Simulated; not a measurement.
# BAs (F-43m): optical mode 1 T2, singlet against strain, fitted and tested on a withheld row

System: BAs (F-43m), 1 B and 1 As in the cell. From the study “BAs (F-43m) under uniaxial strain along [001]”.

Method: DFT LDA, scalar-relativistic, plane waves, PAW; PAW set soft_1. Settings shared by all rows: cutoff 420 eV. These are harmonic frequencies at zero temperature: anharmonic shifts, linewidths and thermal expansion are left out. The PAW files were made for PBE; the program adapts parts of them to the functional of the run, but their partial waves stay those of PBE, an approximation that was not tested in this session. Only the zone centre was solved, so an instability at another wavevector cannot show here.

Without the LO-TO term; optical modes are counted from below at rest and tracked from member to member by their patterns, and modes that stay within 0.3 cm⁻¹ of each other stand once; labels, where given, are those at rest; the edges not held and the atoms are relaxed in each cell.

The table, with one value held back:

| strain (%) | optical mode 1 T2, singlet (cm⁻¹) |
| --- | --- |
| -4 | 713.60 |
| -3 | 710.96 |
| -2 | 707.80 |
| -1 | 704.11 |
| 0 | 699.93 |
| 1 | ? |
| 2 | 689.96 |
| 3 | 684.24 |
| 4 | 678.03 |

What optical mode 1 T2, singlet should the row at strain = 1 % hold? Fit a suitable law to the other rows.

**Law.** A mode that keeps its pattern shifts smoothly with strain, linearly at first; a cubic holds the slope and its change. In symbols, ω = c0 + c1 x + c2 x² + c3 x³, x in %, with optical mode 1 T2, singlet in cm⁻¹.

**Fit.** Least squares on 8 rows gives c0 = 699.911, c1 = -4.4629, c2 = -0.25626 and c3 = 0.0010389.

| strain (%) | computed | fit | computed − fit |
| --- | --- | --- | --- |
| -4 | 713.60 | 713.596 | 0.004 |
| -3 | 710.96 | 710.965 | -0.005 |
| -2 | 707.80 | 707.803 | -0.003 |
| -1 | 704.11 | 704.117 | -0.007 |
| 0 | 699.93 | 699.911 | 0.019 |
| 2 | 689.96 | 689.968 | -0.008 |
| 3 | 684.24 | 684.244 | -0.004 |
| 4 | 678.03 | 678.026 | 0.004 |

At zero strain the mode shifts by -4.46 cm⁻¹, or -0.638 %, for each percent of strain.

**Prediction.** At strain = 1 % the law predicts 695.193 cm⁻¹. The computed value is 695.17 cm⁻¹, 0.023 below the prediction (under 0.1 % of it). The row lies between fitted rows, so this is an interpolation. The miss is 2.7 times the rms residual of the fit, 0.008.

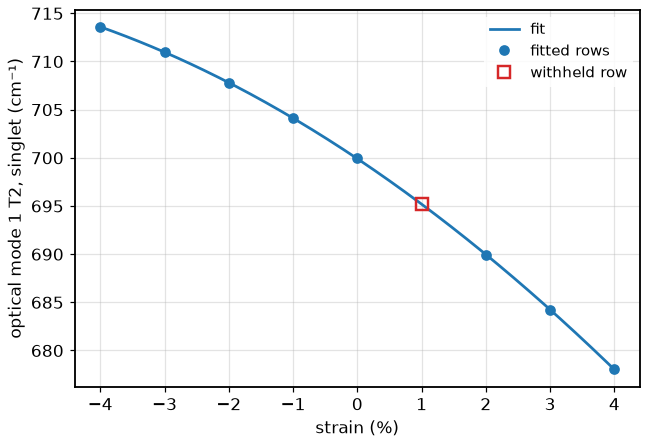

The rows, the fitted law and the withheld row.

Wall times in the study that this comes from, which may hold more runs than are used here (LDA, BAs, 2 atoms, cutoff 420 eV), all on 4 threads of Arm Neoverse V2, shared host:

| run | k-mesh | runs | wall time |
| --- | --- | --- | --- |
| cell relaxation | 10×10×10 | 1 | 2.3 s |
| cell relaxation | 12×12×12 | 9 | 2.1 to 6.2 s each |
| DFPT phonons | 12×12×12 | 9 | 18 to 62 s each |

[Hosts, paths, dates, database ids (printed as entryN), source tags and the programs' standing remarks are cut or masked in the printed files.]
